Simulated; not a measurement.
# Heat capacity of CaS from its phonons

Oldhamite (CaS, space group Fm3̄m, No. 225), with a = 5.712 Å. The phonons behind the curve were computed with PBE by linear response on a 4 × 4 × 4 mesh of wavevectors, at the computed lattice constants.

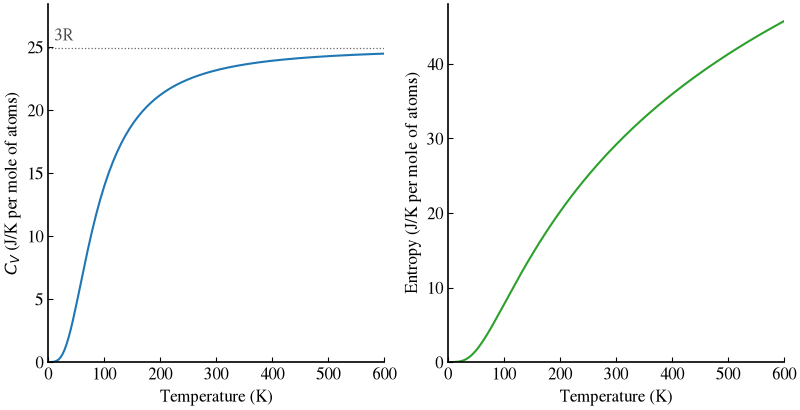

At 300 K the heat capacity is 23.1 J/K per mole of atoms, 93 % of the classical 3R = 24.9. Half of 3R is reached at 91 K and 90 % at 251 K. The highest phonon frequency is 336 cm⁻¹, which corresponds to 483 K: far below that temperature the stiffest modes are hardly excited. The vibrational entropy at 300 K is 29.1 J/K per mole of atoms. The calculation is harmonic and at constant volume, so a measured heat capacity at constant pressure lies somewhat higher at high temperature.

The run (DFPT phonons, PBE, CaS, 2 atoms, k-mesh 8×8×8, cutoff 420 eV, q-mesh 4×4×4) took 65 s on 4 threads of Arm Neoverse V1, shared host.
